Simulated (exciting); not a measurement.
# The O K absorption edge of CaO from the Bethe–Salpeter equation

Lime (CaO), cubic, space group Fm3̄m (No. 225); a = 4.813 Å. The absorbing O atom has six Ca at 2.41 Å as nearest neighbours. The O K edge comes from the Bethe–Salpeter equation on LDA bands in exciting, an all-electron program, with 18 empty bands on 5 × 5 × 5 k-points and a Lorentzian half width of 0.45 eV. The curves differ in how much of the interaction between the excited electron and the core hole they keep.

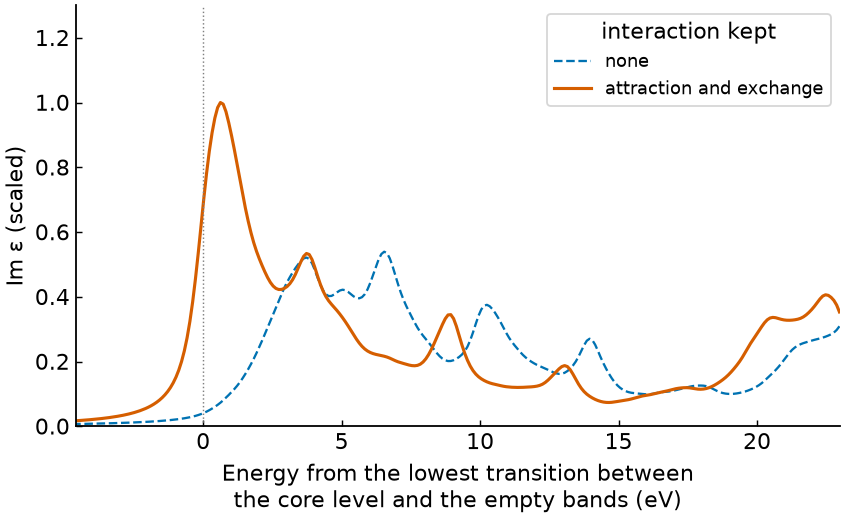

In the range drawn the curve without any interaction is highest at 3.7 and 6.5 eV, the one with the full interaction at 0.6 eV. Of the absorption drawn, the part below 3 eV rises from 11 to 37 %: the attraction between the electron and the hole moves weight down. The first bright line lies 0.3 eV below the plot's zero, too little on such a mesh to tell whether the core hole binds the electron. On 125 k-points such energies aren't converged. Fine structure above the first lines is partly a ripple of the mesh.

Unless a measurement is named, the values are calculated.

Measured cost of this study's runs, whether or not they are used above (exciting, LDA, LAPW, CaO, 2 atoms, k-mesh 5×5×5), on shared hosts:

| run | empty bands | hardware | wall time |
| --- | --- | --- | --- |
| SCF | – | 4 MPI ranks of Arm Neoverse V1 | 12 s |
| core-level BSE | 18 | 4 MPI ranks of Arm Neoverse V1 | 7.7 min |
| independent-particle core spectrum, from stored matrix elements | 18 | 4 threads of Arm Neoverse V1 | 1.5 s |

Each time is that of one step. Some steps read the files of earlier runs, which need not all be listed here.
